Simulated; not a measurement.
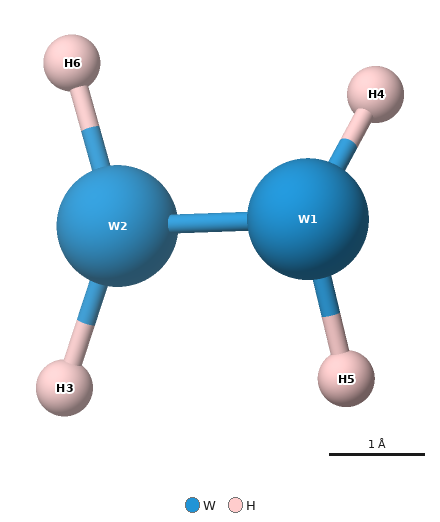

Fig. 1: The structure as given in the input (ball-and-stick view, seen at a tilt; atoms are numbered from 1 in the order of the input). Sticks mark near contacts. Bond lengths as drawn: H–W 1.74 to 1.82 Å and W–W 2.22 Å.

Molecular dynamics, with input and output: W₂H₄ (charge −1)

System: W₂H₄, charge −1, multiplicity 2.
Method: UKS revPBE-d4/def2-SVP.

The geometry comes from this level: r2SCAN-D4/def2-TZVPD. Figures and captions count atoms from 1; the log counts them from 0 in places.

**Input**
```yaml
crystal:
  periodic: [false, false, false]
  atoms:
    - {symbol: W, position_ang: [-0.071068, -1.259298, -0.069937]}
    - {symbol: W, position_ang: [0.488291, 0.858161, 0.291728]}
    - {symbol: H, position_ang: [-0.453144, 1.610370, 1.661221]}
    - {symbol: H, position_ang: [-0.140361, -1.247641, -1.821901]}
    - {symbol: H, position_ang: [-1.484430, -1.274565, 0.950755]}
    - {symbol: H, position_ang: [1.660703, 1.312973, -1.011877]}
basis:
  gaussian: {orbitals: def2-SVP}
total_charge: -1
magnetization: {spin_polarized: true, initial_magnetization: 1}
hamiltonian: {xc: {name: revPBE}, dispersion: d4}
md: {timestep: 1 fs, n_steps: 15, ensemble: nvt_langevin, temperature: 1500, initial_velocities: maxwell_boltzmann, friction: 0.01, seed: 526}
scf: {omitted_lower_state_checks: [starts]}
```

Launched with:
```bash
dft run in.yaml --threads 4 --pin off --events-out ev --progress --plain --max-ram 3916MiB
```

**What the program printed**
```
Functional definition: revPBE
  name "revPBE"
  cite "Zhang & Yang, Phys. Rev. Lett. 80, 890 (1998) doi:10.1103/PhysRevLett.80.890"
  cite "Perdew, Burke & Ernzerhof, Phys. Rev. Lett. 77, 3865 (1996) doi:10.1103/PhysRevLett.77.3865"
  parameter kappa = 1.245
  parameter beta = 0.06672455060314922
  exchange = pbe_x(kappa = kappa, mu = beta*pi^2/3)
  correlation = pbe_c(beta = beta)
these checks for a lower state are left out or cut short: starts
846 factors; their error is unknown
mean field evaluation 1: about -3715.5981 eV, gradient 1.6e1 eV
mean field evaluation 2: about -3712.8785 eV, gradient 3.0e1 eV
mean field evaluation 4: about -3716.9873 eV, gradient 1.1e1 eV
mean field evaluation 8: about -3717.5696 eV, gradient 4.3e-1 eV
mean field evaluation 16: about -3717.6062 eV, gradient 2.4e-2 eV
mean field -3717.60621276 eV, -136.6195084350 hartree, gradient 1.5e-5 eV, S^2 1.302387; 0 other end points of the search recorded, 0 dependent functions left out
the calculation of the forces begins
reference -3717.60627479 eV, -136.6195107146 hartree; 17, 16 occupied and 67, 68 virtual orbitals, 846 factors
md step     0: t =     0.00 fs  T =  1250.0 K  F+E_penalty+E_count = -3718.21537751 eV  E_kin = 0.969450 eV  (63 SCF iters)
these checks for a lower state are left out or cut short: starts, cluster_reference, orbital_swaps, neighbouring_geometries, increment
846 factors; their error is unknown
mean field -3717.58286127 eV, -136.6186502834 hartree, gradient 1.5e-5 eV, S^2 1.296742; 0 other end points of the search recorded, 0 dependent functions left out
[... from here on the field's lines of each further geometry are left out, up to the last ...]
md step     1: t =     1.00 fs  T =  1274.7 K  F+E_penalty+E_count = -3718.19032188 eV  E_kin = 0.988620 eV  (45 SCF iters, 39 dispersion substeps)
md step     2: t =     2.00 fs  T =  1154.5 K  F+E_penalty+E_count = -3718.09502137 eV  E_kin = 0.895355 eV  (45 SCF iters, 39 dispersion substeps)
md step     3: t =     3.00 fs  T =  1109.6 K  F+E_penalty+E_count = -3717.97139700 eV  E_kin = 0.860588 eV  (44 SCF iters, 39 dispersion substeps)
md step     4: t =     4.00 fs  T =   975.8 K  F+E_penalty+E_count = -3717.86003010 eV  E_kin = 0.756789 eV  (45 SCF iters, 39 dispersion substeps)
md step     5: t =     5.00 fs  T =   825.0 K  F+E_penalty+E_count = -3717.75961572 eV  E_kin = 0.639830 eV  (40 SCF iters, 39 dispersion substeps)
md step     6: t =     6.00 fs  T =   688.6 K  F+E_penalty+E_count = -3717.68454944 eV  E_kin = 0.534071 eV  (41 SCF iters, 39 dispersion substeps)
md step     7: t =     7.00 fs  T =   647.5 K  F+E_penalty+E_count = -3717.65558034 eV  E_kin = 0.502187 eV  (40 SCF iters, 39 dispersion substeps)
md step     8: t =     8.00 fs  T =   706.3 K  F+E_penalty+E_count = -3717.67688894 eV  E_kin = 0.547789 eV  (40 SCF iters, 39 dispersion substeps)
md step     9: t =     9.00 fs  T =   810.7 K  F+E_penalty+E_count = -3717.73071202 eV  E_kin = 0.628762 eV  (41 SCF iters, 39 dispersion substeps)
md step    10: t =    10.00 fs  T =   941.1 K  F+E_penalty+E_count = -3717.79285699 eV  E_kin = 0.729843 eV  (41 SCF iters, 39 dispersion substeps)
md step    11: t =    11.00 fs  T =   967.0 K  F+E_penalty+E_count = -3717.83850380 eV  E_kin = 0.749956 eV  (45 SCF iters, 39 dispersion substeps)
md step    12: t =    12.00 fs  T =   949.2 K  F+E_penalty+E_count = -3717.85012697 eV  E_kin = 0.736126 eV  (45 SCF iters, 39 dispersion substeps)
md step    13: t =    13.00 fs  T =  1108.1 K  F+E_penalty+E_count = -3717.86279660 eV  E_kin = 0.859390 eV  (48 SCF iters, 39 dispersion substeps)
md step    14: t =    14.00 fs  T =  1265.2 K  F+E_penalty+E_count = -3717.90385106 eV  E_kin = 0.981247 eV  (50 SCF iters, 39 dispersion substeps)
the calculation of the forces begins
reference -3717.29144476 eV, -136.6079409242 hartree; 17, 16 occupied and 67, 68 virtual orbitals, 846 factors
these checks for a lower state are left out or cut short: starts
846 factors; their error is unknown
mean field -3717.29138544 eV, -136.6079387444 hartree, gradient 5.8e-6 eV, S^2 1.061692; 0 other end points of the search recorded, 0 dependent functions left out
the calculation of the forces begins
reference -3717.29144476 eV, -136.6079409242 hartree; 17, 16 occupied and 67, 68 virtual orbitals, 846 factors
md step    15: t =    15.00 fs  T =  1303.1 K  F+E_penalty+E_count = -3717.95876184 eV  E_kin = 1.010635 eV  (22 SCF iters, 39 dispersion substeps)
```

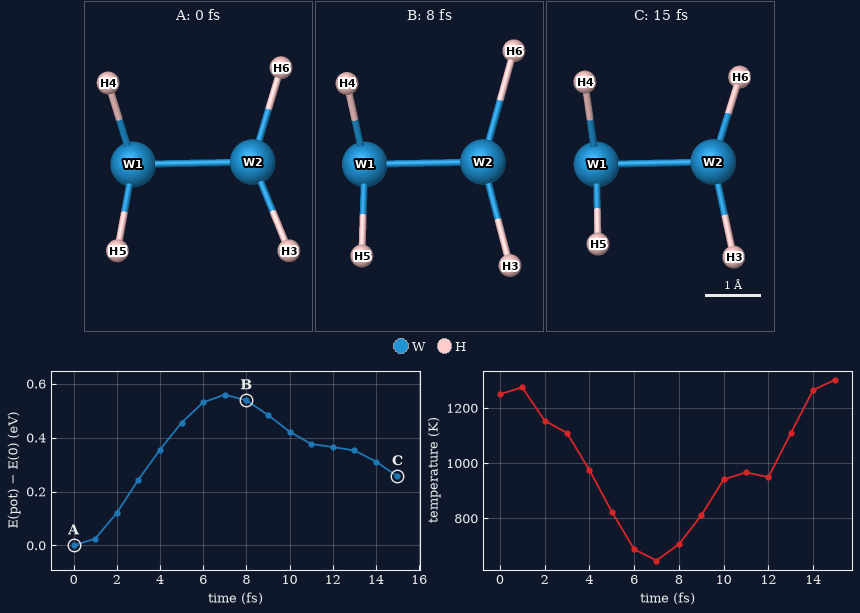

Fig. 2: Frames of the molecular dynamics (ball-and-stick, seen at an oblique angle) above the curves, on which the letters mark them. The trajectory kept here has 16 frames over 15 fs. The temperature starts at 1250 K, ranges from 648 to 1303 K and averages 1006 K over the second half. The potential energy ends 0.257 eV above its first value. After an unweighted best fit of the last frame on the first, the root-mean-square displacement is 0.27 Å.

```
Total energy: -3717.95882115 eV, -136.6324665544 hartree
Atom 0 at    -0.057699    -1.255932    -0.078864 Å, force     1.211223    -0.279227    -2.043656 eV/Å
Atom 1 at     0.460890     0.814683     0.314233 Å, force     0.522261     0.374625    -0.248672 eV/Å
Atom 2 at    -0.269188     1.061064     1.924666 Å, force     0.018633     0.228840     0.286758 eV/Å
Atom 3 at    -0.264885    -0.880388    -1.842639 Å, force     0.026160    -0.310276     0.561550 eV/Å
Atom 4 at    -1.248425    -1.042266     0.980031 Å, force    -1.667771    -0.106710     1.286174 eV/Å
Atom 5 at     2.026737     0.983752    -0.631704 Å, force    -0.110507     0.092747     0.157847 eV/Å
Dipole moment:    -0.054971    -0.381738     0.052581 e Å
Checks for a lower state left out: starts
```

**Trajectory as extended XYZ (Å, eV, eV/Å), 16 frames, from step=0 to step=15**
```
6
Properties=species:S:1:pos:R:3:forces:R:3 step=0 time_fs=0.0 energy=-3718.21538 temperature=1250.0
W    -0.0711   -1.2593   -0.0699    0.1171   0.1067   0.0437
W     0.4883    0.8582    0.2917   -0.0791  -0.1585  -0.0064
H    -0.4531    1.6104    1.6612   -0.0678  -0.0011   0.0645
H    -0.1404   -1.2476   -1.8219   -0.0036   0.0377  -0.0514
H    -1.4844   -1.2746    0.9508   -0.0383   0.0358   0.0427
H     1.6607    1.3130   -1.0119    0.0717  -0.0205  -0.0932
6
Properties=species:S:1:pos:R:3:forces:R:3 step=1 time_fs=1.0 energy=-3718.19032 temperature=1274.7
W    -0.0694   -1.2582   -0.0718   -0.3128   0.1659   0.4888
W     0.4867    0.8563    0.2928    0.1473   0.0851  -0.2120
H    -0.4692    1.5774    1.7151    0.1196  -0.1227  -0.1847
H    -0.1503   -1.2269   -1.8138   -0.0070   0.0366  -0.1459
H    -1.5074   -1.2532    0.9936    0.3717  -0.0133  -0.2816
H     1.7499    1.2998   -1.0353   -0.3189  -0.1516   0.3354
6
Properties=species:S:1:pos:R:3:forces:R:3 step=2 time_fs=2.0 energy=-3718.09502 temperature=1154.5
W    -0.0677   -1.2576   -0.0735   -0.6689   0.2311   0.9174
W     0.4853    0.8543    0.2938    0.2689   0.2244  -0.2369
H    -0.4801    1.5448    1.7698    0.2742  -0.2072  -0.4086
H    -0.1567   -1.2023   -1.8020   -0.0127   0.0330  -0.2805
H    -1.5328   -1.2299    1.0354    0.7047  -0.0728  -0.5598
H     1.8349    1.2826   -1.0565   -0.5662  -0.2085   0.5684
6
Properties=species:S:1:pos:R:3:forces:R:3 step=3 time_fs=3.0 energy=-3717.97140 temperature=1109.6
W    -0.0664   -1.2570   -0.0748   -0.9040   0.2980   1.2383
W     0.4837    0.8523    0.2950    0.2416   0.2515  -0.0874
H    -0.4845    1.5088    1.8243    0.3841  -0.2491  -0.5872
H    -0.1603   -1.1819   -1.7917   -0.0189   0.0316  -0.3994
H    -1.5529   -1.2007    1.0698    0.9153  -0.1398  -0.7517
H     1.9156    1.2595   -1.0740   -0.6181  -0.1921   0.5874
6
Properties=species:S:1:pos:R:3:forces:R:3 step=4 time_fs=4.0 energy=-3717.86003 temperature=975.8
W    -0.0654   -1.2566   -0.0760   -1.0211   0.3823   1.3248
W     0.4818    0.8503    0.2963    0.2718   0.2435   0.0137
H    -0.4836    1.4714    1.8750    0.4513  -0.2592  -0.7179
H    -0.1608   -1.1619   -1.7925   -0.0230   0.0199  -0.3743
H    -1.5598   -1.1686    1.0948    1.0086  -0.2069  -0.8614
H     1.9951    1.2325   -1.0884   -0.6876  -0.1796   0.6151
6
Properties=species:S:1:pos:R:3:forces:R:3 step=5 time_fs=5.0 energy=-3717.75962 temperature=825.0
W    -0.0645   -1.2560   -0.0770   -1.0524   0.4498   1.2959
W     0.4801    0.8483    0.2973    0.5923   0.2877  -0.1400
H    -0.4821    1.4304    1.9166    0.4867  -0.2429  -0.8012
H    -0.1591   -1.1407   -1.7972   -0.0317   0.0009  -0.3009
H    -1.5520   -1.1360    1.1108    1.0174  -0.2692  -0.9150
H     2.0700    1.2105   -1.0959   -1.0123  -0.2263   0.8613
6
Properties=species:S:1:pos:R:3:forces:R:3 step=6 time_fs=6.0 energy=-3717.68455 temperature=688.6
W    -0.0638   -1.2551   -0.0781   -1.0246   0.4715   1.2244
W     0.4783    0.8461    0.2982    0.8094   0.3061  -0.1998
H    -0.4803    1.3843    1.9462    0.5038  -0.2069  -0.8481
H    -0.1603   -1.1201   -1.8007   -0.0436  -0.0176  -0.2440
H    -1.5326   -1.1086    1.1153    0.9649  -0.3190  -0.9183
H     2.1329    1.1895   -1.0965   -1.2099  -0.2341   0.9859
6
Properties=species:S:1:pos:R:3:forces:R:3 step=7 time_fs=7.0 energy=-3717.65558 temperature=647.5
W    -0.0632   -1.2545   -0.0790   -0.9153   0.4719   1.0640
W     0.4765    0.8437    0.2998    0.9236   0.3036  -0.1756
H    -0.4762    1.3404    1.9673    0.5100  -0.1669  -0.8757
H    -0.1633   -1.0947   -1.8048   -0.0588  -0.0418  -0.1728
H    -1.5017   -1.0876    1.1076    0.8350  -0.3505  -0.8553
H     2.1797    1.1674   -1.0879   -1.2945  -0.2163   1.0154
6
Properties=species:S:1:pos:R:3:forces:R:3 step=8 time_fs=8.0 energy=-3717.67689 temperature=706.3
W    -0.0627   -1.2544   -0.0796   -0.6992   0.4442   0.8177
W     0.4746    0.8410    0.3017    0.9936   0.2994  -0.1169
H    -0.4673    1.2988    1.9819    0.5065  -0.1253  -0.8883
H    -0.1678   -1.0696   -1.8081   -0.0759  -0.0658  -0.1094
H    -1.4609   -1.0689    1.0889    0.6009  -0.3618  -0.7023
H     2.2093    1.1454   -1.0630   -1.3259  -0.1908   0.9992
6
Properties=species:S:1:pos:R:3:forces:R:3 step=9 time_fs=9.0 energy=-3717.73071 temperature=810.7
W    -0.0622   -1.2543   -0.0797   -0.3711   0.3650   0.5068
W     0.4727    0.8379    0.3038    1.0373   0.3011  -0.0459
H    -0.4538    1.2566    1.9888    0.4933  -0.0788  -0.8809
H    -0.1769   -1.0463   -1.8070   -0.0928  -0.0825  -0.0885
H    -1.4146   -1.0522    1.0630    0.2513  -0.3475  -0.4448
H     2.2231    1.1196   -1.0242   -1.3180  -0.1574   0.9532
6
Properties=species:S:1:pos:R:3:forces:R:3 step=10 time_fs=10.0 energy=-3717.79286 temperature=941.1
W    -0.0617   -1.2545   -0.0795    0.0936   0.2422   0.0500
W     0.4706    0.8346    0.3057    1.0404   0.3005   0.0301
H    -0.4331    1.2139    1.9902    0.4625  -0.0276  -0.8411
H    -0.1863   -1.0213   -1.8065   -0.1083  -0.1024  -0.0510
H    -1.3649   -1.0406    1.0328   -0.2390  -0.2971  -0.0599
H     2.2192    1.0928   -0.9780   -1.2492  -0.1156   0.8719
6
Properties=species:S:1:pos:R:3:forces:R:3 step=11 time_fs=11.0 energy=-3717.83850 temperature=967.0
W    -0.0607   -1.2545   -0.0790    0.6617   0.0874  -0.5802
W     0.4684    0.8311    0.3073    0.9211   0.2866   0.1507
H    -0.4054    1.1732    1.9872    0.4088   0.0275  -0.7523
H    -0.1969   -0.9948   -1.8107   -0.1154  -0.1335   0.0464
H    -1.3152   -1.0333    1.0039   -0.8446  -0.2126   0.4383
H     2.1981    1.0667   -0.9241   -1.0317  -0.0554   0.6972
6
Properties=species:S:1:pos:R:3:forces:R:3 step=12 time_fs=12.0 energy=-3717.85013 temperature=949.2
W    -0.0596   -1.2547   -0.0786    1.1765  -0.0806  -1.2114
W     0.4665    0.8275    0.3086    0.7080   0.2769   0.2816
H    -0.3744    1.1368    1.9804    0.3377   0.0821  -0.6131
H    -0.2126   -0.9663   -1.8146   -0.1087  -0.1700   0.1480
H    -1.2754   -1.0319    0.9824   -1.4129  -0.1225   0.9338
H     2.1664    1.0427   -0.8643   -0.7006   0.0140   0.4611
6
Properties=species:S:1:pos:R:3:forces:R:3 step=13 time_fs=13.0 energy=-3717.86280 temperature=1108.1
W    -0.0585   -1.2550   -0.0784    1.4983  -0.2289  -1.7015
W     0.4645    0.8234    0.3100    0.8574   0.3322   0.0816
H    -0.3403    1.1080    1.9661    0.2420   0.1333  -0.3963
H    -0.2319   -0.9387   -1.8179   -0.0863  -0.2066   0.2412
H    -1.2497   -1.0355    0.9711   -1.8007  -0.0612   1.3010
H     2.1264    1.0218   -0.7962   -0.7107   0.0312   0.4740
6
Properties=species:S:1:pos:R:3:forces:R:3 step=14 time_fs=14.0 energy=-3717.90385 temperature=1265.2
W    -0.0579   -1.2555   -0.0785    1.5442  -0.2989  -2.0485
W     0.4625    0.8191    0.3119    0.8802   0.3698  -0.1394
H    -0.3042    1.0841    1.9460    0.1269   0.1841  -0.0879
H    -0.2516   -0.9106   -1.8300   -0.0385  -0.2585   0.4081
H    -1.2378   -1.0389    0.9704   -1.9253  -0.0488   1.4586
H     2.0799    1.0016   -0.7167   -0.5876   0.0523   0.4091
6
Properties=species:S:1:pos:R:3:forces:R:3 step=15 time_fs=15.0 energy=-3717.95876 temperature=1303.1
W    -0.0577   -1.2559   -0.0789    1.2112  -0.2792  -2.0437
W     0.4609    0.8147    0.3142    0.5223   0.3746  -0.2487
H    -0.2692    1.0611    1.9247    0.0186   0.2288   0.2868
H    -0.2649   -0.8804   -1.8426    0.0262  -0.3103   0.5615
H    -1.2484   -1.0423    0.9800   -1.6678  -0.1067   1.2862
H     2.0267    0.9838   -0.6317   -0.1105   0.0927   0.1578
```

**Key numbers**

| quantity | value |
| --- | --- |
| outcome | finished |
| mean temperature over the second half | 1006 K |
| trajectory | 15 steps, 15 fs |
| ensemble | nvt_langevin |
| temperature in the input | 1500 K |
| time step | 1 fs |
| potential energy (last step) | −3717.9588 eV |
| mean-field energy (last step) | −3717.2914 eV |
| dispersion energy (last step) | −0.6674 eV |
| ⟨S²⟩ (last step) | 1.062 |
| SCF solution under orbital rotations (last step) | stable |
| largest force (length of the vector) (last step) | 2.392 eV/Å |
| hardware | 4 threads of Arm Neoverse V2, 23 GiB of memory available, shared host |
| wall time | 24 s (CPU time 91 s) |
| peak memory | 0.29 GiB |

**Remarks**

⟨S²⟩ is 1.06 against 0.75 for a pure state: the solution is spin-contaminated. So short a trajectory is not equilibrated. The logged temperature at the start can lie below the typed one, since it is counted over all degrees of freedom. The temperature stays far from the 1500 K of the thermostat over the second half: the run isn't equilibrated.
